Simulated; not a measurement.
# Atomic motion in the optical modes of PdTe

PdTe in the hexagonal space group P6₃/mmc, a = 4.147 Å and c = 5.578 Å. Drawn are three of the zone-centre modes. The arrows give direction and relative size of each atom's displacement. Modes computed with LDA by linear response (a plane-wave cutoff of 420 eV and 12 × 12 × 8 k-points).

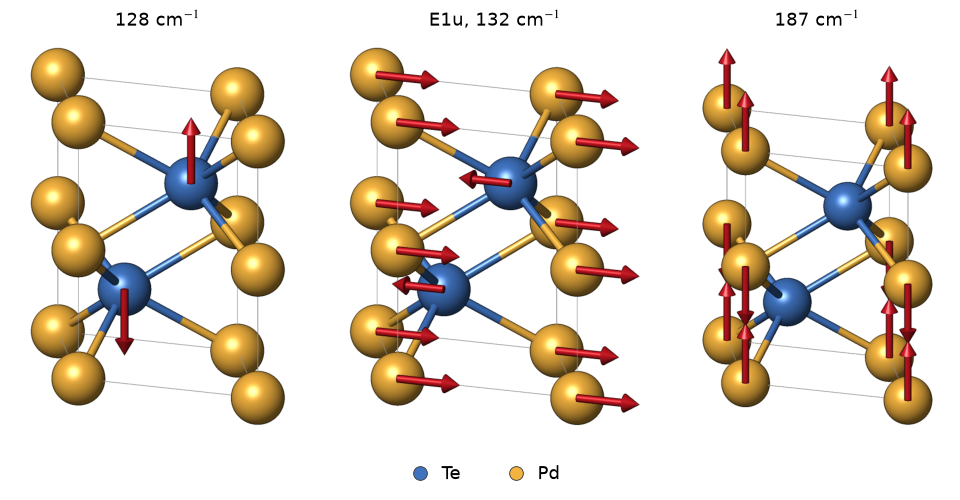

- The mode at 128 cm⁻¹: only Te atoms move.
- The E1u mode at 132 cm⁻¹ is twofold, so the motion can also point elsewhere; in it Pd has 55 % of the kinetic energy.
- The mode at 187 cm⁻¹: the Te atoms stay at rest and the Pd atoms move.

Cost of the run (DFPT phonons, LDA, TePd, 4 atoms, k-mesh 12×12×8, cutoff 420 eV): 60 s of wall time on 8 threads of AMD EPYC 7B13 (Zen 3), shared host.
